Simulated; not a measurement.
**TiSi2: convergence and level of theory in optics**

How far do the settings move the optical read-outs of TiSi2?

Program: an electronic-structure code. Level of theory: DFT, PBE, plane-wave PAW, default files, scalar-relativistic, independent-particle optical response without local fields. Results are calculated unless marked as measured.

### 1. Set-up

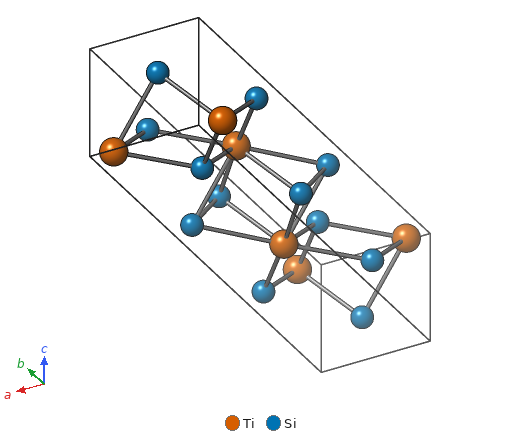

Start, viewed from a free direction; titanium orange, silicon blue. This picture shows the conventional cell, with its axes. Some periodic images of atoms are drawn too.

### 2. Spectrum

With the density converged, the vertical transitions are summed over the zone.

input.yaml

```yaml
crystal:
  lattice:
    - [1.765105025, -6.759281535, 0.0]
    - [1.765105025, 6.759281535, 0.0]
    - [0.0, 0.0, 3.56517397]
  atoms:
    - { symbol: Ti, position: [0.10311808, 0.89688192, 0.25] }
    - { symbol: Ti, position: [0.89688192, 0.10311808, 0.75] }
    - { symbol: Si, position: [0.75031482, 0.24968518, 0.25] }
    - { symbol: Si, position: [0.24968518, 0.75031482, 0.75] }
    - { symbol: Si, position: [0.44174855, 0.55825145, 0.25] }
    - { symbol: Si, position: [0.55825145, 0.44174855, 0.75] }
kpoints:
  mp_grid: { grid: [7, 7, 6] }
scf:
  occupations: { method: fermi_dirac, width: 0.05 }
hamiltonian:
  xc: pbe
  pseudopotentials: { kind: paw }
output:
  optics:
    e_range: [0, 20]
    de: 0.05
    sigma: 0.1
    drude_damping: 0.03
    nscf_kmesh: { grid: [6, 6, 6] }
    bands: { spectra_wanted_up_to: 20 }
```

On the command line:

```sh
$ dft run input.yaml --threads 4 --pin off --max-ram 8192MiB --backend cpu --events-out ev --progress --plain --runs-dir out
```

Numbers of over 12 decimals in the logs are rounded to 6 here.

The program printed:

```text
[...]
Crystal: 6 atoms, lattice volume = 85.071 Å³
Basis set: ecut = 420 eV, 1669 PW (Γ)
Bands: 26, of which v1, the nominal top of the filled ones, is band 20 counted from 1 (19 counted from 0)
[...]
Space group: Cmcm (ITA 63), of the structure as read, at distance tolerance 4.4e-5 Å
k-points: 64 of 294
[...]
SCF 1 converged in 9 iterations: F = -7545.965344 eV  dr2 = 8.24e-12
[...]
SCF converged after 9 iterations
Free energy (F): -7545.965344 eV
[...]
Fermi energy:    12.982334 eV
[...]
(head of the table of spectra)
# intraband_term = drude
# n_periodic_directions = 3
# eps1_interband_at_0(xx yy zz xy xz yz) = 259.639167 97.073620 150.903457 0.000000 0.000000 0.000000
# eps1_interband_at_0_completed(xx yy zz) = 259.670221 97.106799 150.934724
# k_sum = mesh_cells
# eps2_relative_error = 0.0013
# drude_weight_relative_error = 0.0092
# eps1_interband_at_0_relative_error = 0.0124
# f_sum_interband_n_eff(xx yy zz) = 28.317678 28.634397 28.345167
# f_sum_interband_n_eff_momentum_only(xx yy zz) = 26.619297 27.152615 26.598873
# fermi_ev = 12.961403
# fermi_mp_grid = 6 6 6
# fermi_mp_shift = 0 0 0
# occupation_method = fermi_dirac
# smearing_width_ev = 5e-2
# drude_damping_ev = 3e-2
# drude_plasma_energy_squared_ev2(xx yy zz xy xz yz) = 13.259000 5.244163 13.492076 0.000000 0.000000 0.000000
# drude_plasma_energy_ev(xx yy zz) = 3.641291 2.290014 3.673156
# f_sum_intraband_n_eff(xx yy zz) = 0.818047 0.323551 0.832427
# f_sum_n_eff(xx yy zz) = 29.135725 28.957948 29.177593 of n_electrons = 40.000000
```

It took 2.4 min on 4 threads of Arm Neoverse V1, shared host; peak memory 1.5 GiB; 9.2 min of CPU time.

Numbers from this step:

```
main peak of the optical conductivity above 1 eV, first axis : 5.165 eV
Drude plasma energy, first axis                              : 3.641 eV
bands summed                                                 : 65
spectra valid up to                                          : 23.57 eV
program's estimate of the k-sum error in Im epsilon          : 0.13 %
electrons in the f-sum                                       : 29.14
```

The Im ε has structure finer than the step of the table below, so its rows give means over 1 eV, whole bins alone (the curve runs from 0.3 to 17.1 eV). Peaks (eV: height): E ∥ x 1.3: 31.8; E ∥ y 1.4: 35.3, 5.1: 24.9; E ∥ z 1.4: 27.1, 3.9: 28.2.

Im ε against photon energy; means over each step:

```tsv
photon energy (eV)	E ∥ x	E ∥ y	E ∥ z
1	27.0	30.7	24.7
2	25.7	31.0	21.1
3	22.4	22.6	18.9
4	18.8	16.0	24.9
5	16.4	20.3	19.5
6	11.9	13.3	12.7
7	7.08	7.20	7.01
8	4.32	3.27	3.22
9	2.42	2.00	1.84
10	1.40	1.26	1.16
11	0.893	0.890	0.766
12	0.669	0.616	0.546
13	0.415	0.359	0.373
14	0.271	0.244	0.246
15	0.204	0.192	0.180
16	0.155	0.145	0.161
```

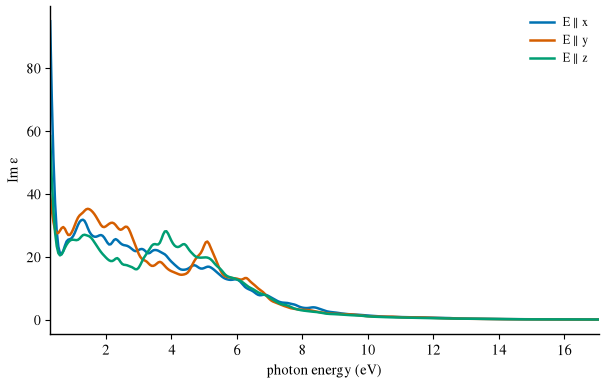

Im ε against photon energy.

### 3. Functional LDA

Another local or semilocal functional on the same cell shows how much of the result is the choice of functional.

This step: DFT, LDA, plane-wave PAW, default files, scalar-relativistic, independent-particle optical response without local fields.

input.yaml, as its differences from that of step 2:

```diff
@@ -17,3 +17,3 @@
 hamiltonian:
-  xc: pbe
+  xc: lda
   pseudopotentials: { kind: paw }
```

The program printed:

```text
[...]
Crystal: 6 atoms, lattice volume = 85.071 Å³
Basis set: ecut = 420 eV, 1669 PW (Γ)
Bands: 26, of which v1, the nominal top of the filled ones, is band 20 counted from 1 (19 counted from 0)
[...]
k-points: 64 of 294
[...]
SCF 1 converged in 10 iterations: F = -7339.217399 eV  dr2 = 4.53e-13
[...]
SCF converged after 10 iterations
Free energy (F): -7339.217399 eV
[...]
Fermi energy:    12.709374 eV
[...]
(head of the table of spectra)
# intraband_term = drude
# n_periodic_directions = 3
[...]
# eps1_interband_at_0_completed(xx yy zz) = 262.887822 99.196523 150.457901
# k_sum = mesh_cells
# eps2_relative_error = 0.0013
# drude_weight_relative_error = 0.0087
# eps1_interband_at_0_relative_error = 0.0122
# f_sum_interband_n_eff(xx yy zz) = 28.201819 28.504085 28.239652
# f_sum_interband_n_eff_momentum_only(xx yy zz) = 26.703561 27.231681 26.694655
# fermi_ev = 12.688666
# fermi_mp_grid = 6 6 6
# fermi_mp_shift = 0 0 0
# occupation_method = fermi_dirac
# smearing_width_ev = 5e-2
# drude_damping_ev = 3e-2
[...]
# drude_plasma_energy_ev(xx yy zz) = 3.631332 2.299718 3.640390
# f_sum_intraband_n_eff(xx yy zz) = 0.813578 0.326299 0.817642
# f_sum_n_eff(xx yy zz) = 29.015397 28.830384 29.057294 of n_electrons = 40.000000
```

The job ended after 2.4 min (4 threads; peak memory 1.5 GiB).

Numbers from this step:

```
main peak of the optical conductivity above 1 eV, first axis : 5.112 eV
Drude plasma energy, first axis                              : 3.631 eV
spectra valid up to                                          : 23.50 eV
electrons in the f-sum                                       : 29.02
```

The runs together, line E ∥ x. The Im ε, E ∥ x by photon energy; read off at these points:

```tsv
photon energy (eV)	base run	functional LDA
1.0	26.6	27.2
1.2	31.2	32.0
1.3	31.8	32.5
2.0	25.4	25.8
3.0	22.2	22.5
4.0	18.5	18.4
5.0	16.5	17.1
6.0	12.9	12.7
7.0	7.40	6.98
8.0	3.91	3.86
9.0	2.36	2.32
10.0	1.39	1.38
11.0	0.906	0.898
12.0	0.671	0.675
13.0	0.403	0.391
14.0	0.265	0.262
15.0	0.198	0.197
16.0	0.152	0.152
17.0	0.119	-
```

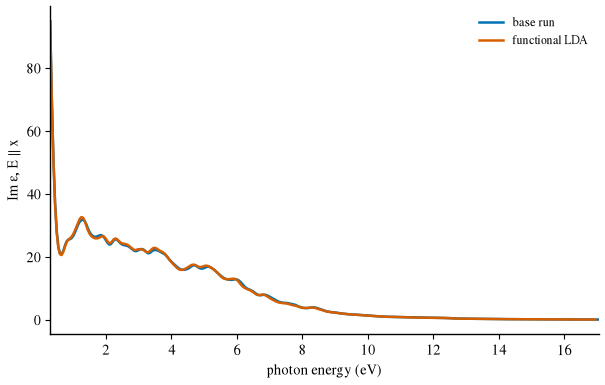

Im ε, E ∥ x against photon energy.

The conductivity's main peak above 1 eV goes from 5.16 to 5.11 eV and the Drude plasma energy along the first axis goes from 3.64 to 3.63 eV, at about the same cost.

### 4. Functional r2SCAN

r2SCAN is a meta-GGA; through the kinetic-energy density it tends to open gaps somewhat over a GGA.

This step: DFT, r2SCAN, plane-wave PAW, default files, scalar-relativistic, independent-particle optical response without local fields.

input.yaml, as its differences from that of step 3:

```diff
@@ -17,3 +17,3 @@
 hamiltonian:
-  xc: lda
+  xc: r2scan
   pseudopotentials: { kind: paw }
```

The program printed:

```text
[...]
Crystal: 6 atoms, lattice volume = 85.071 Å³
Basis set: ecut = 500 eV, 2175 PW (Γ), exchange–correlation on 216×216×108 points (64 copies of the dense FFT grid, shifted against one another)
Bands: 26, of which v1, the nominal top of the filled ones, is band 20 counted from 1 (19 counted from 0)
[...]
k-points: 64 of 294
[...]
SCF 1 converged in 10 iterations: F = -7568.327434 eV  dr2 = 1.93e-12
[...]
SCF converged after 10 iterations
Free energy (F): -7568.327434 eV
[...]
Fermi energy:    13.046187 eV
[...]
(head of the table of spectra)
# intraband_term = drude
# n_periodic_directions = 3
[...]
# eps1_interband_at_0_completed(xx yy zz) = 240.801569 87.697393 145.901421
# k_sum = mesh_cells
# eps2_relative_error = 0.0009
# drude_weight_relative_error = 0.0059
# eps1_interband_at_0_relative_error = 0.0076
# f_sum_interband_n_eff(xx yy zz) = 29.914528 30.261026 29.912619
# f_sum_interband_n_eff_momentum_only(xx yy zz) = 25.260687 25.771527 25.210246
# fermi_ev = 13.021021
# fermi_mp_grid = 6 6 6
# fermi_mp_shift = 0 0 0
# occupation_method = fermi_dirac
# smearing_width_ev = 5e-2
# drude_damping_ev = 3e-2
[...]
# drude_plasma_energy_ev(xx yy zz) = 3.704811 2.289958 3.813475
# f_sum_intraband_n_eff(xx yy zz) = 0.846836 0.323536 0.897241
# f_sum_n_eff(xx yy zz) = 30.761365 30.584562 30.809860 of n_electrons = 40.000000
```

Run time: 4.4 min. Hardware: 4 threads; peak memory 1.9 GiB; 17 min of CPU time.

This step gave:

```
main peak of the optical conductivity above 1 eV, first axis : 5.564 eV
Drude plasma energy, first axis                              : 3.705 eV
spectra valid up to                                          : 24.96 eV
program's estimate of the k-sum error in Im epsilon          : 0.09 %
electrons in the f-sum                                       : 30.76
```

The Im ε, E ∥ x has structure finer than the step of the table below, so its rows give means over 2 eV, whole bins alone (the curve runs from 0.3 to 17.1 eV). Peaks (eV: height): base run 1.3: 31.8; functional r2SCAN 1.5: 28.3.

The runs together, line E ∥ x. Im ε, E ∥ x against photon energy; means over each step:

```tsv
photon energy (eV)	base run	functional r2SCAN
2	26.1	24.3
4	19.1	18.0
6	12.0	12.7
8	4.40	5.53
10	1.44	1.94
12	0.655	0.793
14	0.281	0.387
16	0.157	0.194
```

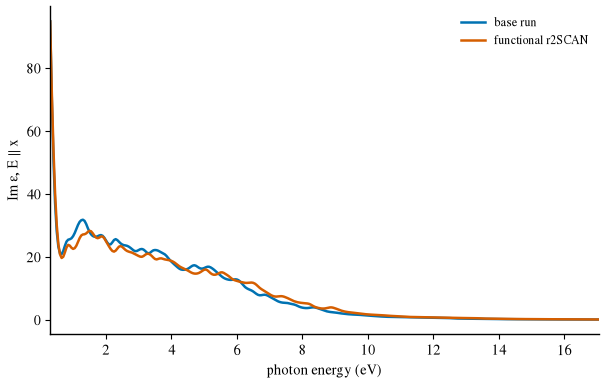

Im ε, E ∥ x, plotted against photon energy.

The conductivity's main peak above 1 eV goes from 5.16 to 5.56 eV and the Drude plasma energy along the first axis goes from 3.64 to 3.70 eV, at 1.8 times the base run's time.

### 5. Cost and result

Times are for 4 threads of Arm Neoverse V1, shared host. The runs compared:

```tsv
no.	run	main peak of the optical conductivity above 1 eV, first axis (eV)	Drude plasma energy, first axis (eV)	time	memory (GiB)
1	spectrum	5.165	3.641	2.4 min	1.5
2	functional LDA	5.112	3.631	2.4 min	1.5
3	functional r2SCAN	5.564	3.705	4.4 min	1.9
```

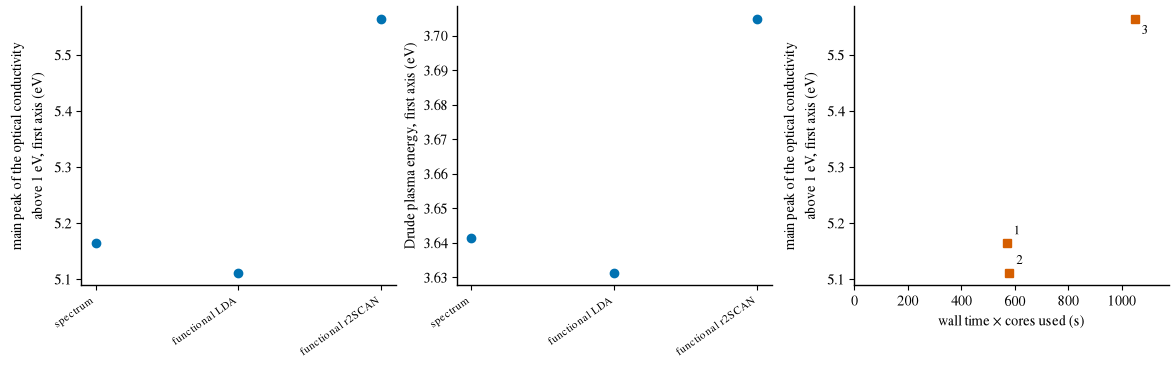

The series as plots; the last panel sets the first result against cost, with the runs numbered as in the table.

### 6. Results

| Item | Value |
| --- | --- |
| main peak of the optical conductivity above 1 eV, first axis | 5.16 eV |
| Drude plasma energy, first axis | 3.64 eV |

In words: The Drude plasma energy along the first axis moves most in “functional r2SCAN” (+2 %). It changes by under 1 % in “functional LDA”. Along x the bare Drude plasma energy is 3.6 eV; Re ε first rises through zero at 0.68 eV, far lower, because interband transitions screen the carriers. Im ε is 22 there, so the loss peak at that energy is weak. In the base run ε includes the program's bounded estimate of what the bands above those summed add. The carriers' damping of 0.03 eV is typed, not computed; at 0.8 eV the carriers give 3 % of Im ε along the first axis; the rest comes from the sum over bands, which at low energy also holds close bands and the noise of the mesh. The Fermi-Dirac width of 0.05 eV acts as an electron temperature of 580 K in the carriers' term.

[Logs are printed without paths, hosts, clocks, repeated set-up lines and the standing remarks that a program may print on its own settings, such as how far it seeks lower states.]

[Hosts, paths, dates, database ids (printed as entryN), source tags and the programs' standing remarks are cut or masked in the printed files.]
